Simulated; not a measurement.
# TiAl (Pm-3m): Grüneisen parameters, part 2 of 2

Wanted: mode Grüneisen parameters of TiAl (Pm-3m).

DFT PBEsol, scalar-relativistic, plane waves, PAW; PAW set soft_1.

So far, highest frequency on the path or at a solved wavevector (cm⁻¹): step 2 (the dispersion) 346; step 4 (phonons at the other volume, volume ratio 0.97) 364.

The database entry behind the starting cell lists a temperature of 1381 K, so it need not match the best structure at ambient conditions.

## (5) Relaxing at another volume, volume ratio 1.03

The volume is scaled by 1.03 and held; symmetry leaves nothing to relax, so this is a single point. The modes can then be followed against volume.

input.yaml

```yaml
crystal:
  lattice:
    - [3.1869188023, 0.0, 0.0]
    - [0.0, 3.1869188023, 0.0]
    - [0.0, 0.0, 3.1869188023]
  atoms:
    - { symbol: Ti, position: [0.5, 0.5, 0.5] }
    - { symbol: Al, position: [0.0, 0.0, 0.0] }
kpoints:
  mp_grid: { grid: [16, 16, 16] }
hamiltonian:
  xc: pbesol
  pseudopotentials: { kind: paw, paw: { folder: soft_1 }, xc_functional: pbe }
scf:
  occupations: { method: methfessel_paxton, width: 0.2 }
output:
  forces: true
  stress: true
  eigenvalues: true
  write_density: true
  write_potential: true
  elf: true
  volumetric_format: npy
```

Launch:

```
dft run input.yaml --threads 4 --pin off --max-ram 10240MiB --backend cpu --events-out ev --progress --plain --runs-dir out
```

Numbers of over 12 decimals in the logs are rounded to 6 here.

Log:

```text
[...]
Crystal: 2 atoms, lattice volume = 32.368 Å³
Basis set: ecut = 420 eV, 619 PW (Γ), exchange–correlation on 48×48×48 points (8 copies of the dense FFT grid, shifted against one another)
Bands: 12, of which v1, the nominal top of the filled ones, is band 8 counted from 1 (7 counted from 0)
Symmetry: 48 space group operations
[...]
k-points: 165 of 4096
[...]
--- Band table (eV; the first three rows and the last of 165) ---
  k-point 0: bands = [... 4 lower, 1.9790, 9.7807, 9.7807, 12.9770, 12.9770, 12.9770, 15.5773, 15.5773]
  k-point 1: bands = [... 4 lower, 2.0411, 9.7499, 9.8086, 12.8662, 12.8662, 12.9845, 15.3050, 15.7333]
  k-point 2: bands = [... 4 lower, 2.2258, 9.6288, 9.8900, 12.5983, 12.5983, 13.0060, 14.7314, 16.1384]
  k-point 164: bands = [... 4 lower, 8.1290, 8.1290, 8.1290, 11.8100, 13.9977, 13.9977, 14.0803, 14.0803]
[key lines of the parts left out:]
SCF converged after 6 iterations
Free energy (F): -2998.978672 eV
Fermi energy:    11.202083 eV
P = ⅓ Tr σ = -3.3108 GPa (-33.108 kbar)
```

Wall time 1.7 s (4 threads of Arm Neoverse V1, shared host); peak memory 0.36 GiB; 5.9 s of CPU time.

This step gave:

| Quantity | Value |
| --- | --- |
| pressure | -3.311 GPa |
| volume per atom | 16.18 Å³ |

The run ends at a pressure of -3.31 GPa.

## (6) Phonons at the other volume, volume ratio 1.03

The phonons are repeated at this volume on the same k and q meshes.

input.yaml, the sections that differ from step 5:

```yaml
output:
  eigenvalues: true
phonons:
  method: dfpt
  qmesh: [4, 4, 4]
  temperatures: { t_max: 1000, t_step: 50 }
  qpath:
    path:
      - [[0.0, 0.0, 0.0], [0.0, 0.5, 0.0], [0.5, 0.5, 0.0], [0.0, 0.0, 0.0], [0.5, 0.5, 0.5], [0.0, 0.5, 0.0]]
      - [[0.5, 0.5, 0.5], [0.5, 0.5, 0.0]]
    npoints: 10
# crystal, kpoints, hamiltonian, scf: as in step 5
```

Log:

```text
[...]
Crystal: 2 atoms, lattice volume = 32.368 Å³
Basis set: ecut = 420 eV, 619 PW (Γ), exchange–correlation on 48×48×48 points (8 copies of the dense FFT grid, shifted against one another)
Bands: 12, of which v1, the nominal top of the filled ones, is band 8 counted from 1 (7 counted from 0)
Symmetry: 48 space group operations
k-points: 165 of 4096
[...]
k-point 164: bands = [... 4 lower, 8.1290, 8.1290, 8.1290, 11.8100, 13.9976, 13.9976, 14.0803, 14.0803]
[...]
ASR residual: 1.100e-4 → 0.000e0 eV/Å²; symmetrization residual: 2.135e-6 eV/Å²
  ASR residual per site (eV/Å²): 1.10e-4 1.37e-5
  Γ frequencies (cm⁻¹): 0.00 0.00 0.00 307.96 307.96 307.96
--- Phonons (arbitrary-q DFPT): 10 irreducible q on the 4×4×4 mesh ---
[...]
interpolated dispersion: 62 rows × 6 modes
[...]
[key lines of the parts left out:]
SCF converged after 7 iterations
Free energy (F): -2998.978672 eV
Fermi energy:    11.202047 eV
```

Elapsed: 5.5 min, on 4 threads; peak memory 2.3 GiB; 21 min of CPU time.

This step gave:

- sum-rule residual before enforcement: 1.10e-4 eV/Å²
- lowest frequency on the path: -124.6 cm⁻¹
- highest frequency on the path or at a solved wavevector: 328.4 cm⁻¹
- highest optical mode at the zone centre (no LO-TO term): 308.0 cm⁻¹
- lowest optical zone-centre mode: 308.0 cm⁻¹
- lowest mode on the q mesh (acoustic modes at Γ apart): -124.6 cm⁻¹

Frequencies (cm⁻¹) solved at each irreducible wavevector; negative means imaginary. Frequencies by wavevector, by row:

```csv
q in reciprocal lattice units,star,mode 1,mode 2,mode 3,mode 4,mode 5,mode 6
0 0 0,1,0,0,0,308,308,308
0 0 0.25,6,106.6,106.6,118.9,290.3,291.7,291.7
0 0 -0.5,3,197.4,197.4,198.8,246.4,252.5,252.5
0 0.25 0.25,12,-75.7,144.5,204.8,255.5,285.3,324.4
0 0.25 -0.5,12,61.4,96.5,204.2,260.2,306.1,309.4
0 -0.5 -0.5,3,-124.6,-124.6,210.4,272.1,325.5,325.5
0.25 0.25 0.25,8,96.7,96.7,179.6,285.7,300.7,300.7
0.25 0.25 -0.5,12,102.8,105.4,201.2,251,304.3,314.9
0.25 -0.5 -0.5,6,49.5,49.5,213.1,248.2,298.5,298.5
-0.5 -0.5 -0.5,1,180.6,180.6,180.6,224.9,224.9,224.9
```

The highest optical mode at the zone centre (no LO-TO term) is 308.0 cm⁻¹, -15.0 cm⁻¹ against the base run.

## (7) Grüneisen parameters

The Grüneisen parameter of a mode is minus the logarithmic change of its frequency with volume, −d ln ω / d ln V; weighted by heat capacity it gives the expansion.

This step gave:

```
bulk modulus : 119.2 GPa
```

The phonon branches at the labelled points (cm⁻¹):

```csv
point,branch 1,branch 2,branch 3,branch 4,branch 5,branch 6
Γ,0,0,0,323,323,323
X,206,206,212,260,265,265
M,-123,-123,216,284,343,343
Γ,0,0,0,323,323,323
R,194,194,194,240,240,240
X,206,206,212,260,265,265
jump to R,194,194,194,240,240,240
M,-123,-123,216,284,343,343
```

The same for volume x 0.97:

```csv
point,branch 1,branch 2,branch 3,branch 4,branch 5,branch 6
Γ,0,0,0,339,339,339
X,215,215,227,273,277,277
M,-122,-122,222,297,362,362
Γ,0,0,0,339,339,339
R,208,208,208,255,255,255
X,215,215,227,273,277,277
R,208,208,208,255,255,255
M,-122,-122,222,297,362,362
```

The same for volume x 1.03:

```csv
point,branch 1,branch 2,branch 3,branch 4,branch 5,branch 6
Γ,0,0,0,308,308,308
X,197,197,199,246,252,252
M,-125,-125,210,272,326,326
Γ,0,0,0,308,308,308
R,181,181,181,225,225,225
X,197,197,199,246,252,252
R,181,181,181,225,225,225
M,-125,-125,210,272,326,326
```

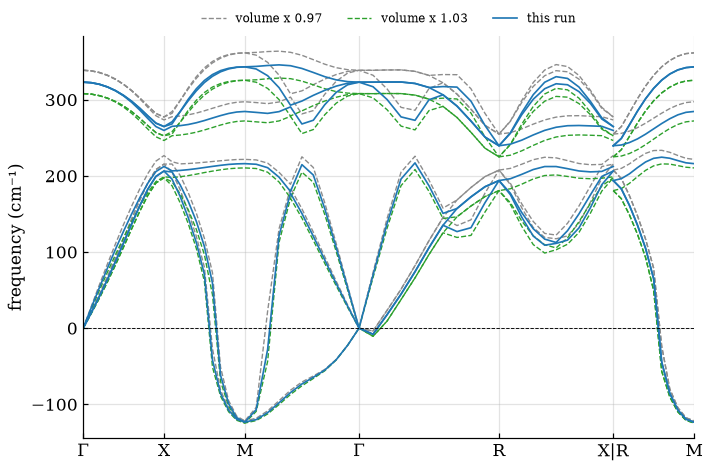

Phonon branches along the path; dashed: volume x 0.97 and volume x 1.03.

## (8) What came out

| Item | Value |
| --- | --- |
| bulk modulus | 119 GPa |

What this shows: No expansion is given, because modes are imaginary at one volume or more. The highest optical mode at Γ goes from 339 to 308 cm⁻¹ as the cell grows, a Grüneisen parameter of 1.58. Branches are matched by rank, so values near crossings are rough. With no gap, or one that is small against the smearing, the frequencies hang on the k mesh and the smearing, most of all near Kohn anomalies. The phonon runs are without spin polarisation, although the cell has an odd electron count. The PAW files were made for PBE and serve the other functionals too.

[Logs are printed without paths, hosts, clocks, repeated set-up lines and the standing remarks that a program may print on its own settings, such as how far it seeks lower states.]

[Hosts, paths, dates, database ids (printed as entryN), source tags and the programs' standing remarks are cut or masked in the printed files.]
